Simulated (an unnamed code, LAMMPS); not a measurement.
## Liquid Al2O3 at 3000 K (125 atoms): a reference run and its variants

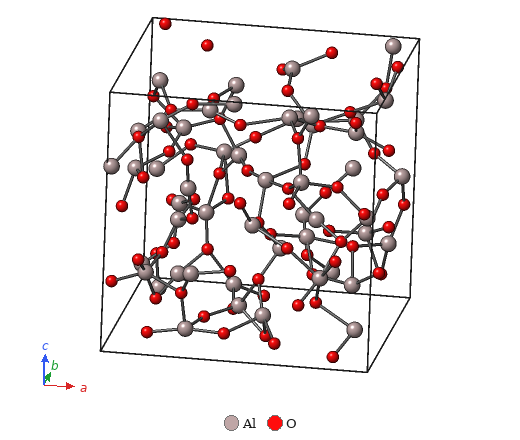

The cell (aluminium light grey, oxygen red). Bonds to atoms that aren't drawn are left out. Some periodic images of atoms are drawn too.

Density of this cell: 2.78 g/cm³. The cell holds 125 atoms: 50 Al and 75 O. Cell: a = 11.504 Å, b = 11.504 Å, c = 11.504 Å, α = 90.0°, β = 90.0°, γ = 90.0°. 125 atoms (50 Al, 75 O) placed at random at 2.78 g/cm³, melted at 4500 K for 20 ps at fixed volume with the Morse and Coulomb pair potential with partial charges (Pedone, Malavasi, Menziani, Cormack and Segre, J. Phys. Chem. B 110, 11780 (2006)). Snapshot at the end of a hold of 20 ps at 3000 K and fixed volume.

Geometry: as built.

Reference run: Kohn-Sham DFT, PBE, PAW (set soft_2), plane waves (unnamed code), cutoff 420 eV, Γ point, fermi-dirac smearing of 0.05 eV.

- r.m.s. force component: 2.953 eV/Å
- pressure: 7.95 GPa
- gap (highest filled to lowest empty level): 0.5735 eV
- SCF cycles: 12
- time: 18 s on 8 threads of Arm Neoverse V2, shared host

Q: Estimate how much each variant changes the results, and its time and memory.
- cutoff 600 eV
- dispersion D3(BJ)
- cutoff 250 eV
- functional LDA
- functional HSE06
- support functions high

Differences are against the plane-wave reference (Kohn-Sham DFT, PBE, PAW (set soft_2), plane waves), whose r.m.s. force component is 2.95 eV/Å. Energies are set beside the reference only for runs with its functional, potentials and electron count. The program adds a Pulay correction for the finite basis to its stress, so pressure follows the cutoff otherwise than in a code without one. Times are for 8 threads of Arm Neoverse V2, shared host. The reference's time includes ELF and grids, which some other runs skip.

```tsv
run	Δ force, r.m.s. (meV/Å)	share of r.m.s. force (%)	Δ energy (meV/atom)	Δ pressure (GPa)	Δ gap (eV)	cycles	time	host memory (GiB)
reference	-	-	-	-	-	12	18 s	2.0
cutoff 600 eV	0.853	0.0289	-3.68	0.0122	7.0e-4	12	27 s	3.2
dispersion D3(BJ)	6.83	0.231	-	-2.23	0	12	17 s	2.0
cutoff 250 eV	212	7.18	1164	2.23	-0.0712	13	9.9 s	1.2
functional LDA	190	6.43	-	-7.74	-0.0517	12	16 s	1.9
functional HSE06	192	6.49	-	-5.21	1.37	23	4.1 min	5.4
support functions high	1.10	0.0373	-4.77	0.0058	8.0e-4	19	9 min	13
```

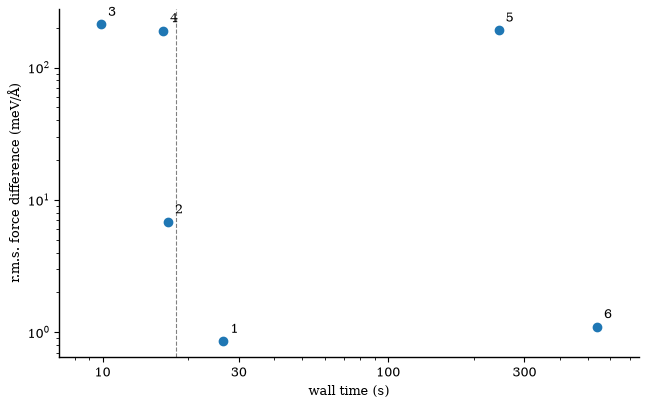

Force difference from the reference against wall time; the dashed line marks the reference's time. Points: 1 cutoff 600 eV; 2 dispersion D3(BJ); 3 cutoff 250 eV; 4 functional LDA; 5 functional HSE06; 6 support functions high.

Among the changes of functional, dispersion, potentials or spin set against this reference, functional HSE06 moves the forces most, by 192 meV/Å r.m.s. (6.5 %). Among numerical settings the force difference runs from 0.85 meV/Å (cutoff 600 eV) to 212 meV/Å (cutoff 250 eV). At 125 atoms the run with support functions high takes roughly 30 times the time of plane waves (whose run also made extra analyses, so the like-for-like ratio is larger), in 19 SCF cycles against 12. In energy the support functions at preset levels lie below plane waves at 420 eV. Their grid holds more waves than that cutoff, so part of the difference is likely the reference's own basis error. The gap changes by +1.37 eV with HSE06. 

[Logs are printed without paths, hosts, clocks, repeated set-up lines and the standing remarks that a program may print on its own settings, such as how far it seeks lower states.]

[Hosts, paths, dates, database ids (printed as entryN), source tags and the programs' standing remarks are cut or masked in the printed files.]
